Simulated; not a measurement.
# Single-point calculation, with input and output: La₂MgSi₂

- system: La₂MgSi₂ (P4/mbm, 10 atoms in the cell)
- method: DFT r2SCAN, scalar-relativistic, plane waves, PAW, no spin polarisation

The structure derives from a Materials Project entry. Figures and captions count atoms from 1; the log counts them from 0 in places.

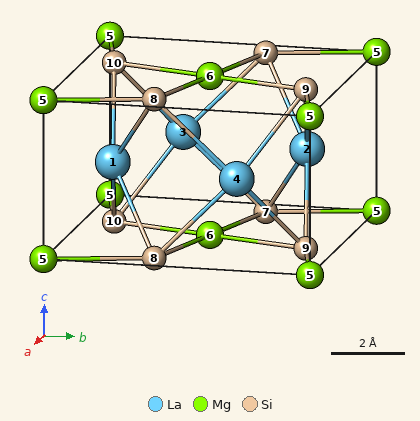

*The input geometry (ball-and-stick view of the cell of the calculation, seen slightly off an axis; atoms are numbered from 1 in the order of the input). An atom can appear more than once, as a periodic image.*

Input file
```yaml
crystal:
  lattice:
    - [7.53489102, 0.0, 0.0]
    - [0.0, 7.53489102, 0.0]
    - [0.0, 0.0, 4.49019158]
  atoms:
    - { symbol: La, position: [0.68030535, 0.18030535, 0.5] }
    - { symbol: La, position: [0.31969465, 0.81969465, 0.5] }
    - { symbol: La, position: [0.18030535, 0.31969465, 0.5] }
    - { symbol: La, position: [0.81969465, 0.68030535, 0.5] }
    - { symbol: Mg, position: [0.0, 0.0, 0.0] }
    - { symbol: Mg, position: [0.5, 0.5, 0.0] }
    - { symbol: Si, position: [0.11258384, 0.61258384, 0.0] }
    - { symbol: Si, position: [0.88741616, 0.38741616, 0.0] }
    - { symbol: Si, position: [0.61258384, 0.88741616, 0.0] }
    - { symbol: Si, position: [0.38741616, 0.11258384, 0.0] }
basis:
  ecutwfc: 500
  fft_grid_basis: typed
kpoints:
  mp_grid: { grid: [6, 6, 8] }
hamiltonian:
  xc: r2scan
  pseudopotentials: { kind: paw }
scf:
  occupations: { method: gaussian, width: 0.05 }
output:
  forces: true
  stress: true
  eigenvalues: true
  bader: true
  write_density: true
  volumetric_format: npy
```

Hardware: 2 threads of Arm Neoverse N1, 98 GiB of memory available, shared host.

Launched with:
```bash
dft run input.yaml --threads 2 --pin off --max-ram 4096MiB --backend cpu --events-out ev --progress --plain --runs-dir out
```

Log
```
Engine: dft, aarch64-unknown-linux-gnu
Pseudopotentials: kind: paw
Pseudopotential: La, paw, valence charge 11, recommended cutoff 500 eV (meta_gga), La.paw
Pseudopotential: Mg, paw, valence charge 10, recommended cutoff 500 eV (meta_gga), Mg.paw
Pseudopotential: Si, paw, valence charge 4, recommended cutoff 500 eV (meta_gga), Si.paw
Functional definition: r2SCAN
  parameter k0 = 0.174
  parameter k1 = 0.065
  parameter a1 = 4.9479
  exchange = r2scan_x(k0 = k0, k1 = k1, a1 = a1)
  correlation = r2scan_c
Crystal: 10 atoms, lattice volume = 254.929 Å³
Basis set: ecut = 500 eV, 6449 PW (Γ), exchange–correlation on 240×240×144 points (64 copies of the dense FFT grid, shifted against one another)
Bands: 50, of which v1, the nominal top of the filled ones, is band 40 counted from 1 (39 counted from 0)
Symmetry: 16 space group operations
Space group: P4/mbm (ITA 127), of the structure as read, at distance tolerance 6.3e-5 Å
k-points: 50 of 288
Non-local potential: La, projectors of the file, l = 0: 3, l = 1: 2, l = 2: 2, l = 3: 3
Non-local potential: Mg, projectors of the file, l = 0: 3, l = 1: 2, l = 2: 1
Non-local potential: Si, projectors of the file, l = 0: 2, l = 1: 2, l = 2: 2
PAW form: soft (Blöchl's): semilocal exchange-correlation on the pseudo side does not see the compensation charge
PAW frozen core: La, regenerated for the run's functional (the file was generated under x = pbe(κ = 0.804, μ = 0.2195149727645171), c = pbe(β = 0.06672455060314922))
PAW frozen core: Mg, regenerated for the run's functional (the file was generated under x = pbe(κ = 0.804, μ = 0.2195149727645171), c = pbe(β = 0.06672455060314922))
PAW frozen core: Si, regenerated for the run's functional (the file was generated under x = pbe(κ = 0.804, μ = 0.2195149727645171), c = pbe(β = 0.06672455060314922))
PAW one-centre angular grid: La, 974 points (default); XC on 160 Gauss nodes
PAW one-centre angular grid: Mg, 302 points (default); XC on 224 Gauss nodes
PAW one-centre angular grid: Si, 302 points (default); XC on 160 Gauss nodes
Initial density: superposition of atomic densities (neutral atoms: chi_scale 0, normalization atom), corrected by the library's trained network
Initial wavefunctions: pseudopotential atomic-orbital guess
Functional: x = r2scan, c = r2scan; τ floored in thin density (d = 2e-4 eV/Å³)
SCF iter   1: F=—  HF=-31474.748787 eV  |F-HF|=—  |Δ(HF+E_count)|=         —  Δρ=7.54e-3  dr2=2.19e-1  dr2_τ=2.96e-2  ethr=1.77e-3  ⟨swp⟩=8.4  Hψ=11983  notcnv=0  defer=10
preconditioner: auto → Kerker (q_TF=auto, 2.249 Å⁻¹)  [metal: Δε(μ)=0.036 eV  Ē_g=10.705 eV  σ=0.050 eV  W_gap=0.38  n_scr=46 (ndim 8)  ℏωp=17.4 eV  f_vac=0.000  D(μ)=3.29/eV (n_scr^D=10)]
SCF iter   2: F=—  HF=-31475.040900 eV  |F-HF|=—  |Δ(HF+E_count)|=   2.92e-1  Δρ=4.70e-3  dr2=1.06e-1  dr2_τ=8.91e-4  ethr=2.74e-4  ⟨swp⟩=3.6  Hψ=5170  notcnv=0  defer=197
SCF iter   3: F=—  HF=-31475.029557 eV  |F-HF|=—  |Δ(HF+E_count)|=   1.13e-2  Δρ=7.97e-4  dr2=2.23e-3  dr2_τ=2.89e-4  ethr=1.33e-4  ⟨swp⟩=4.1  Hψ=4350  notcnv=0  defer=197
SCF iter   4: F=—  HF=-31475.030861 eV  |F-HF|=—  |Δ(HF+E_count)|=   1.30e-3  Δρ=4.10e-4  dr2=8.87e-4  dr2_τ=7.75e-6  ethr=2.79e-6  ⟨swp⟩=2.8  Hψ=4321  notcnv=0  defer=197
SCF iter   5: F=—  HF=-31475.031032 eV  |F-HF|=—  |Δ(HF+E_count)|=   1.71e-4  Δρ=1.03e-4  dr2=6.75e-5  dr2_τ=5.62e-7  ethr=1.11e-6  ⟨swp⟩=2.0  Hψ=3059  notcnv=0  defer=197
SCF iter   6: F=—  HF=-31475.031024 eV  |F-HF|=—  |Δ(HF+E_count)|=   8.32e-6  Δρ=2.81e-5  dr2=2.64e-6  dr2_τ=2.34e-8  ethr=8.43e-8  ⟨swp⟩=2.2  Hψ=3543  notcnv=0  defer=197
SCF iter   7: F=—  HF=-31475.031025 eV  |F-HF|=—  |Δ(HF+E_count)|=   1.20e-6  Δρ=8.06e-6  dr2=3.02e-7  dr2_τ=2.54e-9  ethr=3.30e-9  ⟨swp⟩=2.0  Hψ=3857  notcnv=0  defer=197
SCF iter   8: F=-31475.031025 eV  HF=-31475.031025 eV  |F-HF|=1.10e-9  |Δ(HF+E_count)|=   9.21e-8  Δρ=1.27e-6  dr2=6.05e-9  dr2_τ=7.21e-11  ethr=1.25e-10  ⟨swp⟩=16.9  Hψ=13895  notcnv=0
SCF 1 converged in 8 iterations: F = -31475.031025 eV  dr2 = 6.05e-9
  greatest PAW one-centre occupation: 1.000 electrons in one spin orbital (limit 2), on the Mg atom at site 5 (counted from 0), in its partial waves of l = 0
SCF converged after 8 iterations
Free energy (F): -31475.031025 eV
Harris-Foulkes:  -31475.031025 eV  (|F-HF|=1.10e-9)
Internal energy: -31475.026490 eV  (E = F + TS)
E sigma→0 (E₀):  -31475.028758 eV
Entropy (-TS):   -0.004535 eV (-0.453 meV/atom)
Fermi energy:    9.478387 eV
--- Per-component energies (eV) ---
  E_band       = -865.000566
  E_kinetic    = 1076.809461
  E_local      = -4712.775720  (includes V_loc(G=0)·N_el)
  E_nonlocal   = 665.314978
  E_hartree    = 1662.655045
  E_xc         = -788.545991
  E_vxc        = -917.552729  (∫ρ·V_xc dr)
  E_paw        = -24419.851885  (= ΣΔE_a)
  E_vpaw       = -346.873934  (= ΣTr[D̂ρ^β])
  E_aug_tail   = 0.000016  (compensation charges beyond the density's cutoff)
  E_vtau       = 44.768583  (kinetic-family band-sum trace: ∫τ·v_τ [+ j·A + Jᵃ·Aᵃ] dr)
  E_ewald      = -4958.548296
  E_core_change = -0.084099  (= ΣΔE_core)
  E_smearing   = -0.004535  (= −TS)
  E_closure    = 0.000000  (closes the sum)
  Σ components = -31475.031025   (vs F -31475.031025, Δ=0.00e0)
--- Forces (eV/Å), atoms counted from 1 ---
  atom   1  La     0.00474764     0.00474764     0.00000000
  atom   2  La    -0.00474764    -0.00474764     0.00000000
  atom   3  La     0.00474764    -0.00474764     0.00000000
  atom   4  La    -0.00474764     0.00474764     0.00000000
  atom   5  Mg     0.00000000     0.00000000     0.00000000
  atom   6  Mg     0.00000000    -0.00000000     0.00000000
  atom   7  Si    -0.00067476    -0.00067476     0.00000000
  atom   8  Si     0.00067476     0.00067476     0.00000000
  atom   9  Si    -0.00067476     0.00067476     0.00000000
  atom  10  Si     0.00067476    -0.00067476     0.00000000
  max |Σ_I F_I| component: 3.64e-17 eV/Å
--- Stress (GPa, compression-positive) ---
        0.137411       0.000000       0.000000
        0.000000       0.137411       0.000000
        0.000000       0.000000       0.037614
  P = ⅓ Tr σ = 0.1041 GPa (1.041 kbar)
--- Band table (eV; the first three rows and the last of 50) ---
  k-point 0: bands = ["-69.3426", "-69.3426", "-34.4426", "-34.4426", "-34.4386", "-34.4386", "-34.4386", "-34.4386", "-24.1716", "-24.0991", "-24.0991", "-24.0827", "-8.0033", "-7.7234", "-7.6818", "-7.6818", "-7.5214", "-7.3871", "-7.3831", "-7.3831", "-7.3581", "-7.1852", "-7.1299", "-7.1299", "0.0080", "1.2363", "3.2348", "3.2348", "5.8720", "6.3643", "6.6652", "6.6652", "6.6993", "6.7572", "8.5040", "8.6722", "8.7298", "8.7298", "9.0047", "9.2135", "9.5582", "9.5582", "9.8038", "10.5967", "10.9416", "11.0427", "11.1763", "11.1763", "11.7426", "11.7426"]
  k-point 1: bands = ["-69.3426", "-69.3426", "-34.4426", "-34.4426", "-34.4386", "-34.4386", "-34.4386", "-34.4386", "-24.1700", "-24.0978", "-24.0978", "-24.0814", "-7.9893", "-7.7177", "-7.6752", "-7.6752", "-7.5728", "-7.4151", "-7.4151", "-7.3897", "-7.3803", "-7.1828", "-7.1270", "-7.1270", "0.1542", "1.1313", "3.2679", "3.2679", "5.8462", "6.2158", "6.5798", "6.6473", "6.6473", "7.2422", "7.7976", "8.6199", "8.6199", "8.7475", "9.0726", "9.6529", "9.7377", "9.9026", "9.9026", "10.7082", "11.2377", "11.2445", "11.2445", "11.2563", "11.6325", "11.6325"]
  k-point 2: bands = ["-69.3426", "-69.3426", "-34.4427", "-34.4427", "-34.4386", "-34.4386", "-34.4386", "-34.4386", "-24.1662", "-24.0947", "-24.0947", "-24.0783", "-7.9545", "-7.7041", "-7.6906", "-7.6591", "-7.6591", "-7.4910", "-7.4910", "-7.4648", "-7.3657", "-7.1771", "-7.1200", "-7.1200", "0.5238", "0.8879", "3.3143", "3.3143", "5.7674", "5.8948", "6.7223", "6.7223", "6.8535", "7.0053", "7.8719", "8.4858", "8.4904", "8.4904", "9.2618", "9.7183", "10.4240", "10.4638", "10.4638", "10.9688", "11.2245", "11.2245", "11.3046", "11.3608", "11.3608", "11.4513"]
  k-point 49: bands = ["-69.3426", "-69.3426", "-34.4428", "-34.4428", "-34.4386", "-34.4386", "-34.4386", "-34.4386", "-24.1172", "-24.1172", "-24.0906", "-24.0906", "-7.7070", "-7.7070", "-7.6313", "-7.6313", "-7.6011", "-7.6011", "-7.5767", "-7.5767", "-7.4167", "-7.4167", "-7.1948", "-7.1948", "0.8540", "0.8540", "3.1208", "3.1208", "6.9050", "6.9050", "6.9114", "6.9114", "7.0649", "7.0649", "7.6413", "7.6413", "8.0945", "8.0945", "8.5485", "8.5485", "10.2695", "10.2695", "11.1773", "11.1773", "11.2769", "11.2769", "11.5747", "11.5747", "11.6192", "11.6192"]
--- Bader charges: 10 sites ---
  site symbol  charge [e]  shift [e]
     0     La      1.2835     0.0000
     1     La      1.2835     0.0000
     2     La      1.2835     0.0000
     3     La      1.2835     0.0000
     4     Mg      0.8387     0.0001
     5     Mg      0.8387     0.0001
     6     Si     -1.7029     0.0001
     7     Si     -1.7028     0.0001
     8     Si     -1.7029     0.0001
     9     Si     -1.7029     0.0001
  estimated error of the sums over rays = 6.7e-4 e
```

Summary

```csv
quantity,value
outcome,converged
space group (tolerance 0.01 Å),P4/mbm (127)
electrons treated,80
free energy,−31475.0310 eV
Fermi energy,9.478 eV
gap on the k-point mesh,none (metallic)
pressure,0.10 GPa
largest force (length of the vector),0.007 eV/Å
wall time,3 min (CPU time 5.9 min)
peak memory,1.4 GiB
```
